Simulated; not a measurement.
# Electronic density of states of MgSe

MgSe in the cubic space group Fm3̄m, with a = 5.451 Å. Computed with PBEsol (a plane-wave cutoff of 420 eV and 10 × 10 × 10 k-points); the density of states was taken on 16 × 16 × 16 k-points. Zero is the top of the valence band. Much of the empty weight without a curve is what the projection leaves unassigned; the run counts them as Mg 3p, though other empty shells have a part in them.

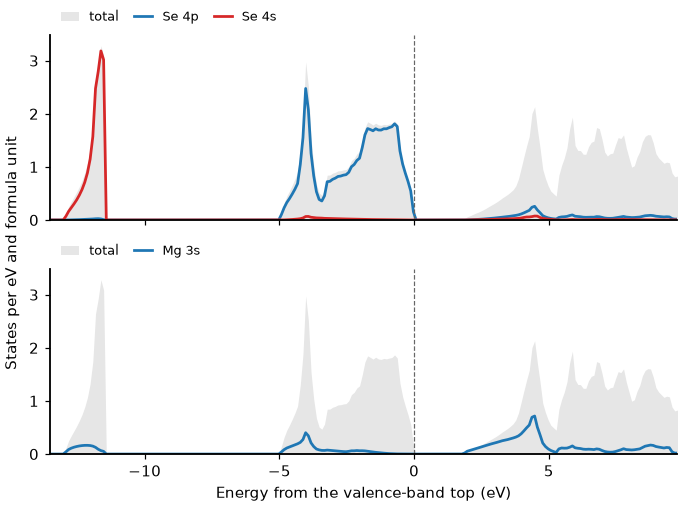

## Exercises

1. Read off the gap.
2. Which shell gives the states between −12.9 and −11.5 eV, and how many electrons per formula unit do they hold?
3. Which shell makes up most of the top of the valence band?

## Answers

1. About 1.8 eV.
2. Mostly Se 4s (90 %); 2 electrons.
3. Nearly all Se 4p (97 %), counted over the uppermost 1 eV.

PBEsol as a rule gives too small a gap.

Cost of the run (SCF, bands and DOS, PBEsol, MgSe, 2 atoms, k-mesh 10×10×10, cutoff 420 eV, dense mesh 16×16×16): 4.6 s of wall time on 2 threads of Arm Neoverse V1, shared host.
